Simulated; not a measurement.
**CuNi3: parallel and opposed starts**

Does CuNi3 prefer parallel or opposed moments?

Program: an electronic-structure code. Level of theory: PBEsol; plane-wave spin-polarised DFT, collinear, PAW, self-consistent single point; PAW set soft_1. Results are calculated unless marked as measured.

## (1) Set-up

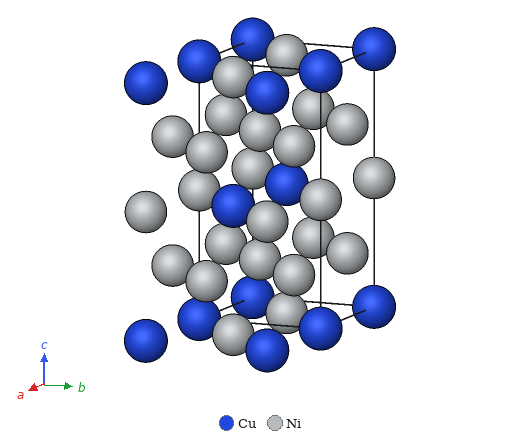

The cell as given, slightly off an axis (copper blue, nickel light grey). 2×1×1 cells are drawn. This picture shows the conventional cell, with its axes. Some periodic images of atoms are drawn too.

Coordinates:

```cif
data_structure
_symmetry_space_group_name_H-M 'P 1'
_symmetry_Int_Tables_number 1
_cell_length_a 4.2666
_cell_length_b 4.2666
_cell_length_c 4.2666
_cell_angle_alpha 131.387
_cell_angle_beta 131.387
_cell_angle_gamma 71.199
_cell_volume 42.80
loop_
_atom_site_label
_atom_site_type_symbol
_atom_site_fract_x
_atom_site_fract_y
_atom_site_fract_z
_atom_site_occupancy
Cu1 Cu 0.00000 0.00000 0.00000 1
Ni2 Ni 0.75000 0.25000 0.50000 1
Ni3 Ni 0.25000 0.75000 0.50000 1
Ni4 Ni 0.50000 0.50000 0.00000 1
```

## (2) Order 1, typed as ferro +++

The first start has every moment pointing the same way.

The input, input.yaml:

```yaml
crystal:
  lattice:
    - [-1.75621184, 1.75621184, 3.46917857]
    - [1.75621184, -1.75621184, 3.46917857]
    - [1.75621184, 1.75621184, -3.46917857]
  atoms:
    - { symbol: Cu, position: [0.0, 0.0, 0.0] }
    - { symbol: Ni, position: [0.75, 0.25, 0.5], spin: 1.0 }
    - { symbol: Ni, position: [0.25, 0.75, 0.5], spin: 1.0 }
    - { symbol: Ni, position: [0.5, 0.5, 0.0], spin: 1.0 }
magnetization:
  spin_polarized: true
kpoints:
  mp_grid: { grid: [16, 16, 16] }
hamiltonian:
  xc: pbesol
  pseudopotentials: { kind: paw, paw: { folder: soft_1 }, xc_functional: pbe }
scf:
  occupations: { method: fermi_dirac, width: 0.1 }
  lower_state_search: "off"
checkpoint:
  write: ground.run
  compress: false
  write_wavefunctions: false
  write_every: 100000
```

Run with:

```
$ dft run input.yaml --threads 4 --pin off --max-ram 8192MiB --backend cpu --events-out ev --progress --plain --runs-dir out
```

Numbers of over 12 decimals in the logs are rounded to 6 here.

Output:

```text
Engine: dft, aarch64-unknown-linux-gnu
Pseudopotentials: kind: paw
Pseudopotential: Cu, paw, valence charge 19, recommended cutoff 420 eV (normal), soft_1/Cu.paw
Pseudopotential: Ni, paw, valence charge 18, recommended cutoff 420 eV (normal), soft_1/Ni.paw
Functional definition: PBEsol
  exchange = pbesol_x
  correlation = pbesol_c
Crystal: 4 atoms, lattice volume = 42.800 Å³
Basis set: ecut = 420 eV, 819 PW (Γ)
Bands: 46, of which v1, the nominal top of the filled ones, is band 37 counted from 1 (36 counted from 0)
Symmetry: 16 space group operations
Space group: I4/mmm (ITA 139), of the structure as read, at distance tolerance 3.5e-5 Å
Magnetic group: BNS 139.531 (UNI 1191), of the structure as read, at distance tolerance 3.5e-5 Å
k-points: 349 of 4096
Non-local potential: Cu, projectors of the file, l = 0: 3, l = 1: 2, l = 2: 3, l = 3: 1
Non-local potential: Ni, projectors of the file, l = 0: 3, l = 1: 2, l = 2: 3, l = 3: 1
PAW form: soft (Blöchl's): semilocal exchange-correlation on the pseudo side does not see the compensation charge
PAW frozen core: Cu, regenerated for the run's functional, and the local potential with it (the file was generated under x = pbe(κ = 0.804, μ = 0.219515), c = pbe(β = 0.066725))
PAW frozen core: Ni, regenerated for the run's functional, and the local potential with it (the file was generated under x = pbe(κ = 0.804, μ = 0.219515), c = pbe(β = 0.066725))
PAW one-centre angular grid: Cu, 590 points (default); XC on 64 Gauss nodes
PAW one-centre angular grid: Ni, 590 points (default); XC on 64 Gauss nodes
Initial density: superposition of atomic densities (chi_scale 0.1, normalization cell)
Starting moments: Σ|m| = 3 μB on 3 of 4 sites
Initial wavefunctions: pseudopotential atomic-orbital guess
Functional: x = pbesol(κ = 0.804, μ = 0.123457), c = pbesol(β = 0.046)
SCF iter   1: F=—  HF=-24013.714498 eV  |F-HF|=—  |Δ(HF+E_count)|=         —  Δρ=4.60e-1 (↑3.47e-1 ↓4.60e-1)  dr2=2.15e2  dr2_m=4.52e0  M=0.622 μB ∫|m|=0.708 μB  β_m=0.30  ethr=3.10e-3  ⟨swp⟩=4.9  Hψ=100621  notcnv=0  defer=328
preconditioner: auto → Kerker (q_TF=auto, 2.982 Å⁻¹)  [metal: Δε(μ)=0.000 eV  Ē_g=10.450 eV  σ=0.100 eV  W_gap=0.00  n_scr=14 (ndim 8)  ℏωp=36.3 eV  f_vac=0.000  D(μ)=7.66/eV (n_scr^D=130)]
spin=Collinear: Kerker preconditioning applied to the charge; magnetization (m = ρ↑ − ρ↓) channel mixes plain (no charge-response kernel on spin).
SCF iter   2: F=—  HF=-24015.900699 eV  |F-HF|=—  |Δ(HF+E_count)|=    2.19e0  Δρ=2.27e-1 (↑2.13e-1 ↓2.27e-1)  dr2=4.28e1  dr2_m=5.27e-2  M=1.958 μB ∫|m|=2.069 μB  β_m=0.30  ethr=3.10e-3  ⟨swp⟩=4.0  Hψ=118016  notcnv=0  defer=1361
SCF iter   3: F=—  HF=-24004.350231 eV  |F-HF|=—  |Δ(HF+E_count)|=    1.16e1  Δρ=7.84e-2 (↑7.54e-2 ↓7.84e-2)  dr2=4.60e0  dr2_m=2.74e-2  M=1.754 μB ∫|m|=1.907 μB  β_m=0.30  ethr=3.10e-3  ⟨swp⟩=4.0  Hψ=89036  notcnv=0  defer=1425
SCF iter   4: F=—  HF=-24003.518943 eV  |F-HF|=—  |Δ(HF+E_count)|=   8.31e-1  Δρ=1.80e-2 (↑1.80e-2 ↓1.46e-2)  dr2=1.32e-1  dr2_m=5.55e-2  M=1.615 μB ∫|m|=1.788 μB  β_m=0.30  ethr=3.10e-3  ⟨swp⟩=2.0  Hψ=68266  notcnv=0  defer=1605
SCF iter   5: F=—  HF=-24003.657021 eV  |F-HF|=—  |Δ(HF+E_count)|=   1.38e-1  Δρ=1.82e-2 (↑9.94e-3 ↓1.82e-2)  dr2=2.02e-1  dr2_m=4.23e-2  M=1.574 μB ∫|m|=1.760 μB  β_m=0.30  ethr=1.81e-4  ⟨swp⟩=2.0  Hψ=67708  notcnv=0  defer=1642
SCF iter   6: F=—  HF=-24003.666066 eV  |F-HF|=—  |Δ(HF+E_count)|=   9.05e-3  Δρ=9.07e-3 (↑6.59e-3 ↓9.07e-3)  dr2=2.61e-2  dr2_m=1.99e-2  M=1.558 μB ∫|m|=1.753 μB  β_m=0.30  ethr=1.81e-4  ⟨swp⟩=2.0  Hψ=33465  notcnv=0  defer=1642
SCF iter   7: F=—  HF=-24003.706947 eV  |F-HF|=—  |Δ(HF+E_count)|=   4.09e-2  Δρ=1.40e-2 (↑1.30e-2 ↓1.40e-2)  dr2=1.86e-1  dr2_m=6.32e-3  M=1.567 μB ∫|m|=1.769 μB  β_m=1.00  ethr=3.58e-5  ⟨swp⟩=2.0  Hψ=58236  notcnv=0  defer=1644
SCF iter   8: F=—  HF=-24003.693551 eV  |F-HF|=—  |Δ(HF+E_count)|=   1.34e-2  Δρ=9.33e-3 (↑9.33e-3 ↓8.46e-3)  dr2=8.89e-2  dr2_m=2.47e-4  M=1.540 μB ∫|m|=1.765 μB  β_m=0.30  ethr=3.58e-5  ⟨swp⟩=1.0  Hψ=37605  notcnv=0  defer=1635
SCF iter   9: F=—  HF=-24003.676733 eV  |F-HF|=—  |Δ(HF+E_count)|=   1.68e-2  Δρ=4.22e-3 (↑1.68e-3 ↓4.22e-3)  dr2=6.09e-3  dr2_m=2.18e-3  M=1.516 μB ∫|m|=1.739 μB  β_m=0.30  ethr=3.58e-5  ⟨swp⟩=2.0  Hψ=44226  notcnv=0  defer=1635
Mixer restart at iter 9: flushing history
spin-set hold released at iteration 9 (site moments contracting): the magnetisation degrees of freedom join the quasi-Newton model from the next iteration; the mixer history was flushed
[...]
SCF iter  13: F=—  HF=-24003.677843 eV  |F-HF|=—  |Δ(HF+E_count)|=   1.13e-3  Δρ=1.04e-3 (↑1.04e-3 ↓8.32e-4)  dr2=1.46e-4  dr2_m=2.60e-4  M=1.459 μB ∫|m|=1.671 μB  β_m=0.52  ethr=6.96e-7  ⟨swp⟩=2.0  Hψ=57492  notcnv=0  defer=1635
SCF iter  14: F=—  HF=-24003.678344 eV  |F-HF|=—  |Δ(HF+E_count)|=   5.01e-4  Δρ=7.50e-4 (↑5.02e-4 ↓7.50e-4)  dr2=1.82e-4  dr2_m=6.29e-5  M=1.464 μB ∫|m|=1.675 μB  β_m=0.76  ethr=2.00e-7  ⟨swp⟩=2.0  Hψ=57271  notcnv=0  defer=1635
SCF iter  15: F=—  HF=-24003.678477 eV  |F-HF|=—  |Δ(HF+E_count)|=   1.33e-4  Δρ=6.43e-4 (↑6.43e-4 ↓4.48e-4)  dr2=2.90e-4  dr2_m=1.11e-5  M=1.465 μB ∫|m|=1.675 μB  β_m=0.88  ethr=2.00e-7  ⟨swp⟩=2.0  Hψ=56422  notcnv=0  defer=1635
SCF iter  16: F=—  HF=-24003.678445 eV  |F-HF|=—  |Δ(HF+E_count)|=   3.13e-5  Δρ=2.37e-4 (↑4.31e-5 ↓2.37e-4)  dr2=1.41e-5  dr2_m=5.71e-6  M=1.461 μB ∫|m|=1.670 μB  β_m=0.81  ethr=2.00e-7  ⟨swp⟩=2.1  Hψ=46093  notcnv=0  defer=1635
SCF iter  17: F=—  HF=-24003.678437 eV  |F-HF|=—  |Δ(HF+E_count)|=   8.46e-6  Δρ=7.08e-5 (↑2.94e-5 ↓7.08e-5)  dr2=1.79e-6  dr2_m=3.44e-7  M=1.460 μB ∫|m|=1.668 μB  β_m=0.91  ethr=1.93e-8  ⟨swp⟩=2.1  Hψ=42517  notcnv=0  defer=1635
SCF iter  18: F=—  HF=-24003.678437 eV  |F-HF|=—  |Δ(HF+E_count)|=   2.99e-7  Δρ=1.20e-5 (↑1.04e-5 ↓1.20e-5)  dr2=1.42e-7  dr2_m=1.18e-8  M=1.459 μB ∫|m|=1.667 μB  β_m=0.89  ethr=2.46e-9  ⟨swp⟩=1.9  Hψ=40502  notcnv=0  defer=1635
iter 19 met the thresholds in force, and the SCF goes on: an eigenvalue changes by 1.23 meV, over its tolerance of 0.50 meV (output.eigenvalues, Limitations)
SCF iter  19: F=-24003.678437 eV  HF=-24003.678437 eV  |F-HF|=5.67e-8  |Δ(HF+E_count)|=   6.24e-9  Δρ=8.18e-6 (↑5.45e-6 ↓8.18e-6)  dr2=5.89e-8  dr2_m=1.70e-9  M=1.459 μB ∫|m|=1.667 μB  β_m=0.80  ethr=1.37e-10  ⟨swp⟩=2.2  Hψ=60898  notcnv=0
SCF iter  20: F=-24003.678437 eV  HF=-24003.678437 eV  |F-HF|=2.66e-7  |Δ(HF+E_count)|=   1.90e-8  Δρ=1.77e-5 (↑1.13e-5 ↓1.77e-5)  dr2=2.43e-7  dr2_m=5.45e-9  M=1.459 μB ∫|m|=1.667 μB  β_m=0.51  ethr=8.07e-11  ⟨swp⟩=2.0  Hψ=56087  notcnv=0  defer=1635  recentre
SCF iter  21: F=-24003.678437 eV  HF=-24003.678437 eV  |F-HF|=1.38e-10  |Δ(HF+E_count)|=   2.45e-8  Δρ=6.94e-7 (↑6.94e-7 ↓6.04e-7)  dr2=4.61e-10  dr2_m=4.62e-11  M=1.459 μB ∫|m|=1.667 μB  ethr=8.07e-11  ⟨swp⟩=1.0  Hψ=87747  notcnv=0
SCF 1 converged in 21 iterations: F = -24003.678437 eV  dr2 = 4.61e-10
  greatest PAW one-centre occupation: 1.001 electrons in one spin orbital (limit 2), on the Ni atom at site 2 (counted from 0), in its partial waves of l = 1
SCF converged after 21 iterations
an eigenvalue changed by more than its tolerance at an iteration that met the thresholds in force, so the SCF went on 1 time: the last check found none over its tolerance
Magnetization: 1.4593 μB (37.2297 up, 35.7703 down)
Absolute magnetization: 1.6694 μB (∫|ρ↑−ρ↓|, with the PAW one-centre terms)
Spin contamination: 0.0175 ħ² per cell (⟨S²⟩ above its minimum at these occupations)
Per-site moments (μB) at R_I (Å): [(0.024801, 1.018222), (0.497323, 1.018222), (0.497323, 1.018222), (0.522006, 1.018222)]
Free energy (F): -24003.678437 eV
Harris-Foulkes:  -24003.678437 eV  (|F-HF|=1.38e-10)
Internal energy: -24003.505771 eV  (E = F + TS)
E sigma→0 (E₀):  -24003.592104 eV
Entropy (-TS):   -0.172666 eV (-43.166 meV/atom)
Fermi energy:    18.047850 eV
--- Per-component energies (eV) ---
  E_band       = -1182.360009
  E_kinetic    = 1284.539666
  E_local      = -12457.307974  (includes V_loc(G=0)·N_el)
  E_nonlocal   = 543.216775
  E_hartree    = 6249.702314
  E_xc         = -406.386091
  E_vxc        = -526.725656  (∫ρ·V_xc dr)
  E_paw        = -6642.091418  (= ΣΔE_a)
  E_vpaw       = -2525.489892  (= ΣTr[D̂ρ^β])
  E_aug_tail   = 0.003880  (compensation charges beyond the density's cutoff)
  E_ewald      = -12575.980995
  E_core_change = 0.798070  (= ΣΔE_core)
  E_smearing   = -0.172666  (= −TS)
  E_closure    = 0.000000  (closes the sum)
  Σ components = -24003.678437   (vs F -24003.678437, Δ=0.00e0)
```

Run time: 34 s. Hardware: 4 threads of Arm Neoverse V2, shared host; peak memory 1.1 GiB.

In the SCF lines HF is the Harris–Foulkes energy and dr2 the Hartree energy of the density residual, in eV; the loop may stop once dr2 is under the threshold and the program's other checks hold. Hψ counts applications of the Hamiltonian.

Site moment by atom:

```
atom  site moment (μB)
 Cu1             0.025
 Ni2             0.497
 Ni3             0.497
 Ni4             0.522
```

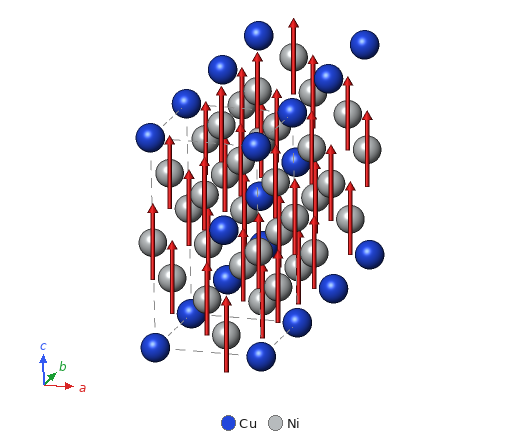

Site moment as arrows, the longest 0.522 μB. Up and down stand for the sign. Arrows give size and sign along the axis of quantisation, drawn up and down the page. 1×3×1 conventional cells are drawn. Some periodic images of atoms are drawn too.

The run ends ferromagnetic, with moments up to 0.522 μB.

## (3) Start 2: ferri ++−

Opposed moments come next; the k mesh has the same density, so that energies compare.

Changes to input.yaml since step 2:

```diff
@@ -9,3 +9,3 @@
     - { symbol: Ni, position: [0.25, 0.75, 0.5], spin: 1.0 }
-    - { symbol: Ni, position: [0.5, 0.5, 0.0], spin: 1.0 }
+    - { symbol: Ni, position: [0.5, 0.5, 0.0], spin: -1.0 }
 magnetization:
```

Output:

```text
[...]
Crystal: 4 atoms, lattice volume = 42.800 Å³
Basis set: ecut = 420 eV, 819 PW (Γ)
Bands: 46, of which v1, the nominal top of the filled ones, is band 37 counted from 1 (36 counted from 0)
Symmetry: 16 space group operations
[...]
k-points: 349 of 4096
[...]
Starting moments: Σ|m| = 3 μB on 3 of 4 sites
[...]
SCF iter   1: F=—  HF=-24013.741380 eV  |F-HF|=—  |Δ(HF+E_count)|=         —  Δρ=4.29e-1 (↑3.83e-1 ↓4.29e-1)  dr2=2.16e2  dr2_m=4.27e0  M=0.293 μB ∫|m|=0.592 μB  β_m=0.30  ethr=3.10e-3  ⟨swp⟩=4.8  Hψ=101131  notcnv=0  defer=366
[...]
SCF iter  25: F=-24003.678437 eV  HF=-24003.678437 eV  |F-HF|=1.95e-8  |Δ(HF+E_count)|=   2.68e-8  Δρ=5.25e-6 (↑2.47e-6 ↓5.25e-6)  dr2=2.04e-8  dr2_m=7.72e-10  M=1.459 μB ∫|m|=1.667 μB  ethr=1.37e-10  ⟨swp⟩=1.8  Hψ=68772  notcnv=0
SCF 1 converged in 25 iterations: F = -24003.678437 eV  dr2 = 2.04e-8
[...]
SCF converged after 25 iterations
Magnetization: 1.4593 μB (37.2297 up, 35.7703 down)
Absolute magnetization: 1.6694 μB (∫|ρ↑−ρ↓|, with the PAW one-centre terms)
[...]
Per-site moments (μB) at R_I (Å): [(0.024802, 1.018222), (0.497332, 1.018222), (0.497332, 1.018222), (0.521993, 1.018222)]
Free energy (F): -24003.678437 eV
[...]
Internal energy: -24003.505772 eV  (E = F + TS)
E sigma→0 (E₀):  -24003.592104 eV
Entropy (-TS):   -0.172665 eV (-43.166 meV/atom)
Fermi energy:    18.047848 eV
[...]
```

Run time: 31 s. Hardware: 4 threads; peak memory 1.1 GiB; 2 min of CPU time.

Site moment by atom:

| atom | site moment (μB) |
| --- | --- |
| Cu1 | 0.025 |
| Ni2 | 0.497 |
| Ni3 | 0.497 |
| Ni4 | 0.522 |

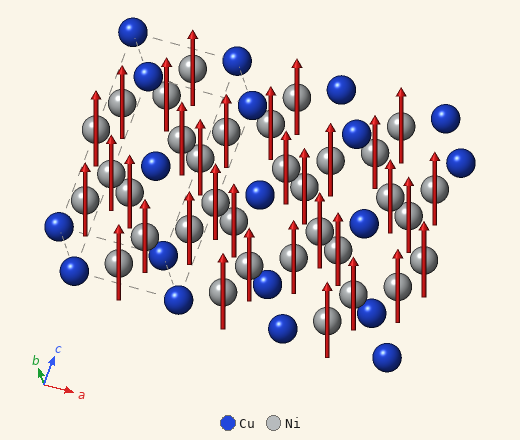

Site moment as arrows, the longest 0.522 μB. Up and down stand for the sign. Arrows give size and sign along the axis of quantisation, drawn up and down the page. 3×1×1 conventional cells are drawn. Some periodic images of atoms are drawn too.

The run ends ferromagnetic, with moments up to 0.522 μB; some typed moments turned over.

## (4) Start 3: antiferro q=(0,1/2,0) +−+−+−

Wavevectors q are in fractions of the reciprocal vectors of the first cell as typed.

The cell is doubled to 8 atoms to hold this order.

input.yaml, the sections that differ from step 3:

```yaml
crystal:
  lattice:
    - [-1.75621184, 1.75621184, 3.46917857]
    - [3.51242368, -3.51242368, 6.93835714]
    - [1.75621184, 1.75621184, -3.46917857]
  atoms:
    - { symbol: Cu, position: [0.0, 0.0, 0.0] }
    - { symbol: Cu, position: [0.0, 0.5, 0.0] }
    - { symbol: Ni, position: [0.75, 0.125, 0.5], spin: 1.0 }
    - { symbol: Ni, position: [0.75, 0.625, 0.5], spin: -1.0 }
    - { symbol: Ni, position: [0.25, 0.375, 0.5], spin: 1.0 }
    - { symbol: Ni, position: [0.25, 0.875, 0.5], spin: -1.0 }
    - { symbol: Ni, position: [0.5, 0.25, 0.0], spin: 1.0 }
    - { symbol: Ni, position: [0.5, 0.75, 0.0], spin: -1.0 }
kpoints:
  mp_grid: { grid: [16, 8, 16] }
# magnetization, hamiltonian, scf, checkpoint: as in step 3
```

Output:

```text
[...]
Crystal: 8 atoms, lattice volume = 85.599 Å³
Basis set: ecut = 420 eV, 1653 PW (Γ)
Bands: 92, of which v1, the nominal top of the filled ones, is band 73 counted from 1 (72 counted from 0)
Symmetry: 4 space group operations
[...]
k-points: 554 of 2048
[...]
Starting moments: Σ|m| = 6 μB on 6 of 8 sites
[...]
Free energy (F): -48007.281319 eV
[...]
Internal energy: -48006.801427 eV  (E = F + TS)
E sigma→0 (E₀):  -48007.041373 eV
Entropy (-TS):   -0.479892 eV (-59.986 meV/atom)
Fermi energy:    17.968920 eV
[...]
[key lines of the parts left out:]
SCF converged after 30 iterations
Magnetization: 0.0000 μB (73.0000 up, 73.0000 down)
```

The job ended after 2.9 min (4 threads; peak memory 4.2 GiB).

The site moment vanishes on all atoms.

The run ends non-magnetic by the rule used here (no moment over 0.15 μB; the largest is 0.000), 9.44 meV an atom above the first run in free energy.

[end of part 1 of 2]

[Logs and program files are shortened in this print: banners, set-up blocks, solver, clock and traceback lines can be left out without a mark of their own.]

[Logs are printed without paths, hosts, clocks, repeated set-up lines and the standing remarks that a program may print on its own settings, such as how far it seeks lower states.]

[Hosts, paths, dates, database ids (printed as entryN), source tags and the programs' standing remarks are cut or masked in the printed files.]

[Where a cell is said to come from a database of computed structures, the database is the Materials Project.]
